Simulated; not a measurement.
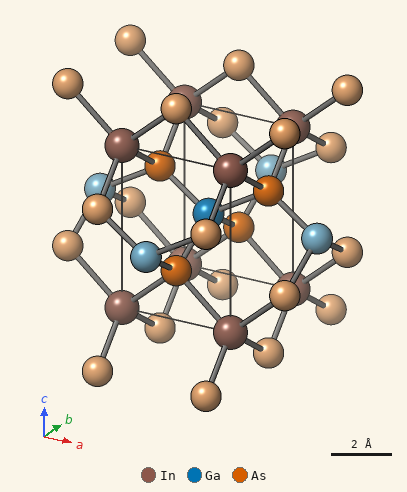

Ball-and-stick representation of a periodic structure, projected from a general direction. The wireframe shows the unit cell. The bonded neighbours beyond the faces are included, in fainter colours.

InGaAs2, a = 4.23 Å, b = 4.23 Å, c = 5.96 Å, α = 90.00°, β = 90.00°, γ = 90.00°.

The calculation used an electronic-structure code, DFT PBE, scalar-relativistic, plane waves, PAW, with wavefunction cutoff 420 eV, k-point mesh 12×12×8, cold smearing of 0.025 eV, no spin polarisation.

### Predict the gap.

A semiconductor at this level, with a gap of 0.15 eV on the k-mesh (the true edges may lie between mesh points, so the gap can be somewhat smaller).

### What is the pressure at this volume?

The computed pressure is 0.6 GPa (compressed: it would expand). The stress isn't hydrostatic: its largest component is 2.0 GPa.

Its origin is a structure listed in the Materials Project. The cell was then strained or its atoms displaced on purpose. It was run through an electronic-structure code as a DFT input.

At this level of theory the cell isn't at rest (forces up to 1.5 eV/Å), so its distances can differ from those at equilibrium, the more so the softer the solid.

The PBE single point behind this (4 atoms in its input) took 2.6 min on one thread of Intel Xeon Platinum 8488C (Sapphire Rapids), with a peak memory of 1.6 GiB. The command was `dft run input.yaml --threads 1 --pin off --max-ram 2560MiB --backend cpu --events-out ev --progress --plain --runs-dir out`. The host was shared, so the time is rough. The program was a development build.
